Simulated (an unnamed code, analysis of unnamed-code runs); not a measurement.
# Ga2O3 (R-3c): V_Ga, q = 0, part 2 of 2

One charge state (0) of a vacancy in Ga2O3 (R-3c), run in a cell of 80 host atoms with 1 Ga taken out.

unnamed code; plane-wave PAW DFT, PBE; relaxation and single points of a defect supercell.

So far: Set-up; Relaxation, PBE.

## 2. Relaxation, PBE (continued)

Level of this step: plane-wave PAW DFT, PBE; relaxation of all atoms of a defect supercell; PAW set soft_1 (unnamed code).

Step by step:

```csv
step,energy less that of the first step (eV),largest force component (eV/Å)
1,0.0000,2.2204
2,-1.5337,1.1468
3,-2.2494,0.2923
4,-2.2608,0.2943
5,-2.2565,0.6599
6,-2.3099,0.0758
7,-2.3147,0.0536
8,-2.3164,0.0379
9,-2.3172,0.0159
10,-2.3175,0.0104
11,-2.3177,0.0071
12,-2.3177,0.0038
13,-2.3178,0.0022
```

Relaxation step 5 was tried and not accepted.

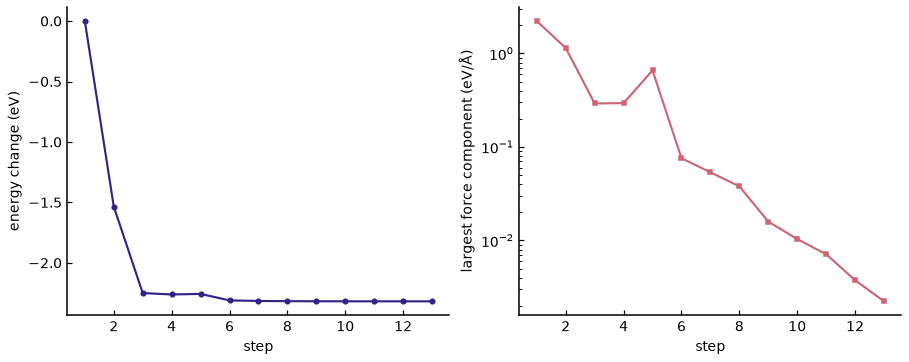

Energy and largest force along the relaxation.

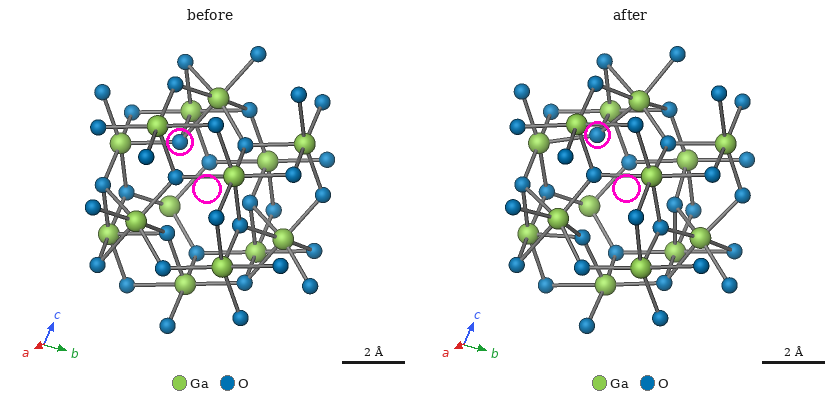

Before and after: the atoms that start within 5 Å of the centre. O57, which moves most, is ringed if it is among them. A ring with no atom in it marks the empty centre.

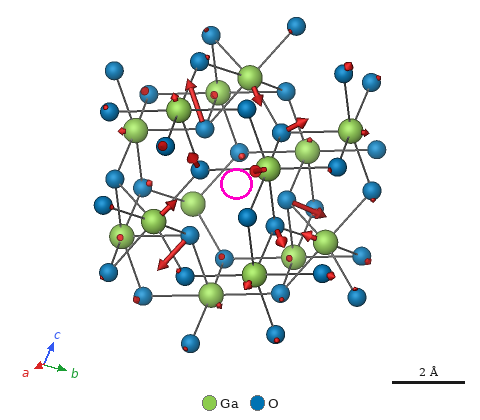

Displacements in the relaxation from the typed sites near the centre, exaggerated, the mean shift taken out; the longest in the cell stands for 0.23 Å. A ring marks the centre wherever it is empty.

The atoms that moved most (Å, from the sites as typed, ahead of the random displacement, the mean shift of all atoms taken out):

```csv
atom,dx,dy,dz,length
O57,0.083,-0.213,-0.031,0.231
O66,0.124,0.162,-0.028,0.206
O35,-0.190,0.045,-0.033,0.198
Ga73,0.008,-0.015,-0.187,0.188
O68,-0.014,0.098,0.094,0.137
O39,-0.077,-0.050,0.094,0.131
O60,0.075,-0.046,0.086,0.124
Ga41,-0.073,-0.083,0.020,0.112
```

The largest force component ends at 0.0022 eV/Å, within the tolerance of 0.01 eV/Å. The energy fell by 2.32 eV, counted from the randomly displaced start.

The atoms nearest to the centre after the run:

```csv
atom,distance (Å)
O35,2.140
O66,2.152
O57,2.173
O60,2.220
O39,2.226
O68,2.236
Ga73,2.696
Ga41,2.888
Ga11,2.891
Ga21,2.901
```

## 3. Single point on the relaxed structure

This run also reports how far each state near the gap is spread, and the spin density at the nuclei.

q0_M1.point/input.yaml

```yaml
crystal:
  checkpoint: "../q0_M1.relax_smeared.run"
  host: checkpoint
basis:
  ecutwfc: 420
  xc_grid: 2
hamiltonian:
  xc: pbe
  pseudopotentials: { kind: paw, paw: { folder: soft_1 } }
kpoints:
  mp_grid: { grid: [1, 1, 1] }
magnetization:
  spin_polarized: true
  initial_magnetization: 1
  spin_locking: { lock_magnetization: hard }
scf:
  occupations: { method: fermi_dirac, width: 0.01 }
  max_iter: 80
output:
  forces: true
  eigenvalues: true
  charged_corrections:
    epsilon: [4.48, 4.48, 4.34]
    static_epsilon: [13.08, 13.08, 18.82]
    defect_position: [0.572079, 0.572079, 0.572079]
  eigenstates: { localisation: true }
  populations: true
  efg: {}
  band_densities: [{ bands: [v1, v1] }, { bands: [c1, c1] }]
  write_density: true
  write_potential: true
  volumetric_format: npy
checkpoint:
  read: "../q0_M1.relax_smeared.run"
  write: "../q0_M1.point.run"
  compress: false
  write_wavefunctions: false
  write_every: 100000
```

Run with:

```sh
> dft run input.yaml --threads 4 --pin off --max-ram 11304MiB --backend cpu --events-out ev --progress --plain --runs-dir out
```

Numbers of over 12 decimals in the logs are rounded to 6 here.

Log:

```text
[...]
crystal.checkpoint: the structure is that of <dir>, a `relax` run, at its step 13: its result, under pbe at a charge of 0 e; 79 atoms read, 0 with a starting moment; crystal.structure_sha256 for this input is
[...]
Crystal: 79 atoms, lattice volume = 804.916 Å³
Basis set: ecut = 420 eV, 15679 PW (Γ), exchange–correlation on 150×150×150 points (8 copies of the dense FFT grid, shifted against one another)
Bands: 425, of which v1, the nominal top of the filled ones, is band 346 counted from 1 (345 counted from 0)
Symmetry: 1 space group operations
[...]
k-points: 1
[...]
Stability of the state it starts from, as read at its close in the collinear treatment: not read negative (Ritz values of 1 − χ₀K, real part plus size of imaginary part, from 0.89 to 1.2, by its mixing steps under no symmetry); [...]
Starting moments: Σ|m| = 1 μB on 79 of 79 sites; this step starts from the density that it was given
[...]
SCF iter   1: F=—  HF=-144526.115746 eV  |F-HF|=—  |Δ(HF+E_count)|=         —  Δρ=3.00e-7 (↑2.65e-7 ↓3.00e-7)  dr2=1.67e-9  dr2_m=2.75e-10  M=1.000 μB ∫|m|=2.895 μB  β_m=0.30  ethr=1.00e-12  ⟨swp⟩=3.0  Hψ=2094  notcnv=0
[...]
SCF iter   2: F=-144526.115746 eV  HF=-144526.115746 eV  |F-HF|=4.07e-10  |Δ(HF+E_count)|=  8.73e-11  Δρ=2.30e-7 (↑1.33e-7 ↓2.30e-7)  dr2=6.16e-10  dr2_m=1.42e-10  M=1.000 μB ∫|m|=2.895 μB  ethr=1.00e-12  ⟨swp⟩=5.0  Hψ=3599  notcnv=0
SCF 1 converged in 2 iterations: F = -144526.115746 eV  dr2 = 6.16e-10
[...]
SCF converged after 2 iterations
[...]
Magnetization: 1.0000 μB (346.0000 up, 345.0000 down)
Absolute magnetization: 2.9060 μB (∫|ρ↑−ρ↓|, with the PAW one-centre terms)
[...]
Per-site moments (μB) at R_I (Å): [(-7.599555264430141e-5, 0.804071), (-4.5944090335901214e-5, 0.803493), (-4.577630526282286e-5, 0.799428), [... 76 left out ...]
Free energy (F): -144526.115746 eV
[...]
Internal energy: -144526.114310 eV  (E = F + TS)
E sigma→0 (E₀):  -144526.115028 eV
Entropy (-TS):   -0.001436 eV (-0.018 meV/atom)
Fermi energy:    8.357943 (↑ 8.379955, ↓ 8.357829) eV
[...]
--- Forces (eV/Å), atoms counted from 1 ---
  atom   1  Ga     0.00019731     0.00036816     0.00098234
  atom   2  Ga    -0.00011269    -0.00151971    -0.00001649
  [... 8 atoms left out ...]
  atom  11  Ga    -0.00062610    -0.00020381    -0.00055065
  [... 9 atoms left out ...]
  atom  21  Ga    -0.00020681     0.00052884    -0.00009906
  [... 13 atoms left out ...]
  atom  35  O      0.00018236    -0.00033815    -0.00047131
  [... 3 atoms left out ...]
  atom  39  O     -0.00045034     0.00134919     0.00086785
  [... 1 atom left out ...]
  atom  41  Ga    -0.00008305    -0.00028336    -0.00041743
  [... 15 atoms left out ...]
  atom  57  O      0.00082653    -0.00011671    -0.00079640
  [... 2 atoms left out ...]
  atom  60  O     -0.00015580    -0.00034670    -0.00010697
  [... 5 atoms left out ...]
  atom  66  O     -0.00137627    -0.00029465    -0.00009440
  [... 1 atom left out ...]
  atom  68  O     -0.00060809    -0.00044411     0.00024206
  [... 4 atoms left out ...]
  atom  73  Ga    -0.00073881     0.00019361     0.00012296
  [... 6 atoms left out ...]
  max |Σ_I F_I| component: 2.63e-6 eV/Å
--- PAW observables at the nuclei: V_zz in 10²¹ V/m², potentials from the cell's mean, atoms counted from 1 ---
  [... 20 lines on atoms farther from the defect left out ...]
  atom  11  Ga V_zz =    -2.675614   η = 0.8198   by run symmetry: allowed
            electrostatic potential = -4133.707611 V   contact ρ = 191495.657526 e/Å³   contact ρ_s (e/Å³): all electrons +0.164568, valence +0.163066
  [... 18 lines on atoms farther from the defect left out ...]
  atom  21  Ga V_zz =    +2.291998   η = 0.5760   by run symmetry: allowed
[...]
atom  35  O  V_zz =    -6.729956   η = 0.9529   by run symmetry: allowed
[...]
atom  39  O  V_zz =    -5.815996   η = 0.7647   by run symmetry: allowed
[...]
atom  41  Ga V_zz =    +2.456241   η = 0.9879   by run symmetry: allowed
[...]
atom  57  O  V_zz =    +9.238696   η = 0.7296   by run symmetry: allowed
[...]
atom  60  O  V_zz =    -5.571294   η = 0.7134   by run symmetry: allowed
[...]
atom  66  O  V_zz =    +8.146817   η = 0.8323   by run symmetry: allowed
[...]
atom  68  O  V_zz =    +3.077424   η = 0.4593   by run symmetry: allowed
[...]
atom  73  Ga V_zz =    +1.300128   η = 0.4845   by run symmetry: allowed
[...]
--- Band table (eV) ---
[...]
--- Löwdin populations: 79 sites ---
  site symbol       q [e]    m [muB]
     0     Ga     11.9477    -0.0006
     1     Ga     11.9525    -0.0005
  [... 8 atoms left out ...]
    10     Ga     11.9359     0.0070
  [... 9 atoms left out ...]
    20     Ga     11.9369    -0.0148
  [... 13 atoms left out ...]
    34      O      6.5152     0.4427
  [... 3 atoms left out ...]
    38      O      6.6329     0.0938
  [... 1 atom left out ...]
    40     Ga     11.9369    -0.0072
  [... 15 atoms left out ...]
    56      O      6.4784    -0.5257
  [... 2 atoms left out ...]
    59      O      6.6273    -0.0958
  [... 5 atoms left out ...]
    65      O      6.4976     0.4892
  [... 1 atom left out ...]
    67      O      6.5726     0.2797
  [... 4 atoms left out ...]
    72     Ga     11.9453    -0.0056
  [... 6 atoms left out ...]
  spilling = 0.002392 (of n_electrons = 691.000000)
--- Band densities, each state counted as filled ---
  window                                       electrons  max residual (eV)  cut levels
  bands: [v1, v1]                    1.000000 + 1.000000             1.1e-7           0
  bands: [c1, c1]                    1.000000 + 1.000000             1.0e-5           0
```

Run time: 28 s. Hardware: 4 threads of Arm Neoverse V1, shared host; peak memory 2 GiB; 1.8 min of CPU time.

From eigenstates.tsv, first k-point; energies on the run's zero. The participation number counts the atoms that a state is spread over, of 79; bands count from 0.

```csv
spin,band,energy (eV),occupation,participation,largest share on,share
down,339,8.064,1.00,34.7,O78,0.06
down,340,8.098,1.00,27.3,O74,0.11
down,341,8.109,1.00,28.4,O76,0.10
down,342,8.151,1.00,18.4,O60,0.17
down,343,8.203,1.00,16.6,O60,0.14
down,344,8.315,0.99,5.9,O39,0.38
down,345,8.401,0.01,9.4,O68,0.24
down,346,8.563,0.00,5.7,O66,0.29
down,347,10.782,0.00,75.7,Ga3,0.02
down,348,13.764,0.00,66.0,Ga2,0.03
down,349,13.826,0.00,62.1,Ga43,0.03
up,340,8.042,1.00,36.8,O56,0.06
up,341,8.059,1.00,34.2,O76,0.07
up,342,8.086,1.00,25.2,O75,0.12
up,343,8.092,1.00,27.6,O74,0.09
up,344,8.163,1.00,9.4,O39,0.30
up,345,8.277,1.00,6.5,O60,0.36
up,346,8.483,0.00,4.0,O57,0.46
up,347,10.769,0.00,75.7,Ga3,0.02
up,348,13.751,0.00,66.3,Ga2,0.03
up,349,13.814,0.00,62.3,Ga23,0.03
up,350,14.245,0.00,49.2,Ga53,0.04
```

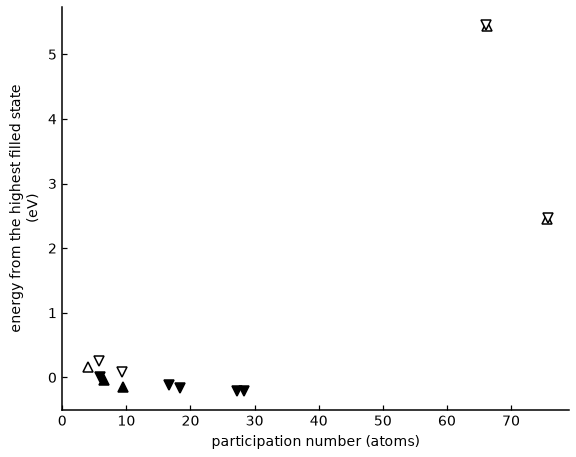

States next to the filling edge at the first k-point: energy against spread. Filled marks are occupied, open marks empty; triangles up and down are the spins.

Under PBE at the zone centre alone, the highest filled state is spin down, spread over 6 of 79 atoms, and the lowest empty one, 0.09 eV above it, is spin down, spread over 9 of 79 atoms.

Valence electrons by atom (Löwdin), nearest atoms first, with the excess over far atoms of the same element, which can also hold differences between inequivalent host sites (the log counts sites from 0):

```csv
atom,distance from the centre (Å),electrons,excess
O35,2.14,6.515,-0.144
O66,2.15,6.498,-0.161
O57,2.17,6.478,-0.180
O60,2.22,6.627,-0.032
O39,2.23,6.633,-0.026
O68,2.24,6.573,-0.086
Ga73,2.70,11.945,-0.008
Ga41,2.89,11.937,-0.017
```

The largest moments in the atoms' spheres: O57 -0.43, O66 0.41, O35 0.37, O68 0.23, O7 0.14, O5 -0.13 μB.

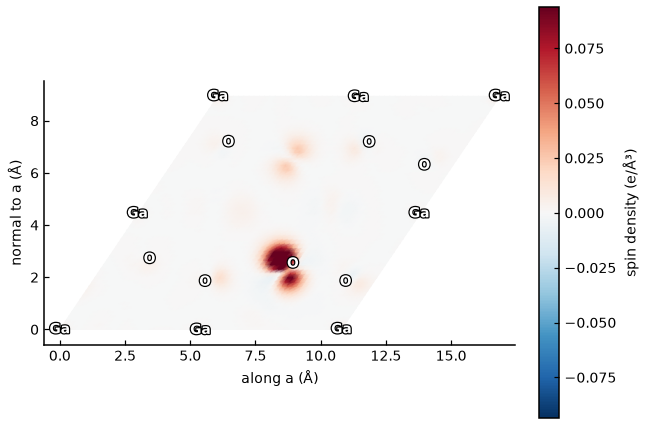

Spin density in the ac plane at fractional y = 0.572, through the centre, with atoms of Ga and O within 0.45 Å of it.

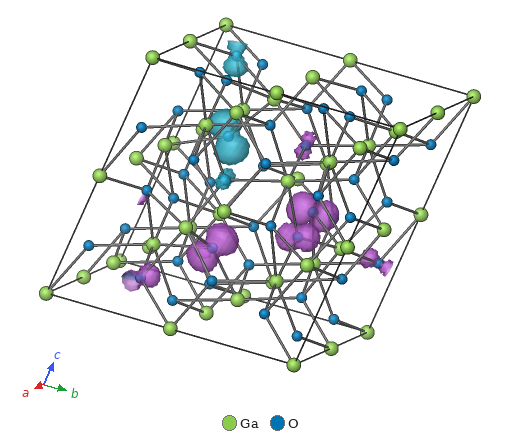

Surfaces of spin density = ±0.11 e/Å³, which hold about 50 % of the integral of its size. The two colours are the two signs. Bonds to atoms that aren't drawn are left out.

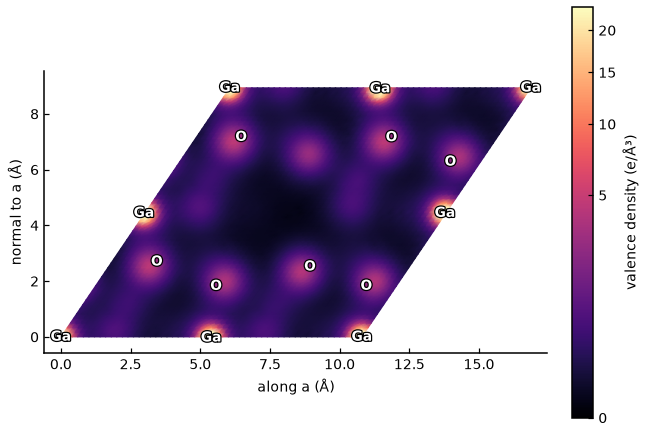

Valence density in the ac plane at fractional y = 0.572, through the centre, with atoms of Ga and O within 0.45 Å of it. It is the smooth field of the valence electrons, not physical close to the nuclei. The colour scale is stretched toward low values.

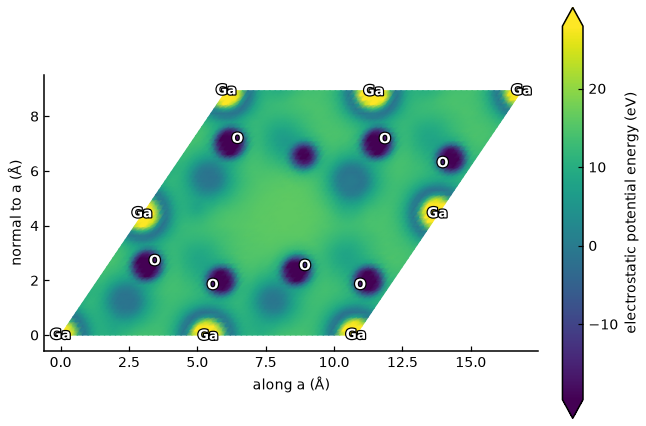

Electrostatic potential energy in the ac plane at fractional y = 0.572, through the centre, with atoms of Ga and O within 0.45 Å of it. With pseudopotentials it is smooth inside the atoms' cores, unlike the true potential.

From the caveats of place-levels on the PBE run of this state at the zone centre alone, each cut to its opening words:

- charge 0 (1 μB): its only k-point is the zone centre, where a defect's energies can be off by tenths of an eV or more
- charge 0 (1 μB): its displacements don't fall off away from the defect: farther atoms stand 0.022 Å off the host's places

## 4. Summary of results

```yaml
charge: 0
total_moment: 1.00 μB, locked in the input
energy_over_the_lowest_state_of_this_charge_uncorrected: 0.08 eV
energy_gained_in_the_first_finished_relaxation_of_this_state_as_set_up: 2.32 eV, from the randomly displaced start
largest_displacement_from_the_ideal_sites: 0.23 Å
atoms_nearest_to_the_centre: O 2.14, O 2.15, O 2.17, O 2.22, O 2.23, O 2.24 Å
highest_filled_state_at_the_first_k_point: spin down, spread over 6 of 79 atoms
lowest_empty_state_at_the_first_k_point: 0.09 eV above it, spin down, spread over 9 of 79 atoms
largest_moment_in_an_atom_s_sphere: -0.43 μB on O57; 1 other comes within a tenth of that
```

What this shows: With three holes on this vacancy, spin 3/2 (3 μB) is the likely ground state, so this state at a lower moment may be an excited one. place-levels (PBE) holds charge 0 at 3 μB (lowest) and 1 μB (0.08 eV over the lowest), and puts (0/−1) at 0.38 eV above the valence top, with a gap of 2.40 eV. At charge 0 the cell relaxes by 2.32 eV from its start (a figure that depends in part on that start) in its first finished relaxation; after the last one (PBE) atoms stand up to 0.23 Å from the ideal sites; at the first k-point the highest filled state is spread over 6 of 79 atoms and the lowest empty one lies 0.09 eV above it. Another run of this charge, with another spin or start, lies 0.08 eV lower under PBE at the zone centre alone, a margin that sampling or further relaxation can turn. The energy fell by 2.318 eV from the randomly displaced start; against the sites as typed, O57 ends farthest off, by 0.23 Å, once the mean shift is taken out. What this leaves open: sampling at the zone centre alone can move energies of charged and open-shell states by tenths of an eV or more in cells of this size; PBE makes the gap too small and tends to spread out bound carriers.

[Logs are printed without paths, hosts, clocks, repeated set-up lines and the standing remarks that a program may print on its own settings, such as how far it seeks lower states.]

[Hosts, paths, dates, database ids (printed as entryN), source tags and the programs' standing remarks are cut or masked in the printed files.]

[A defect's name tells the site on which it was built; relaxed atoms can leave that site.]

[For some hosts the program warned that the k-mesh of the response run may be too coarse for force constants and the static dielectric constant; such warnings are not shown here.]
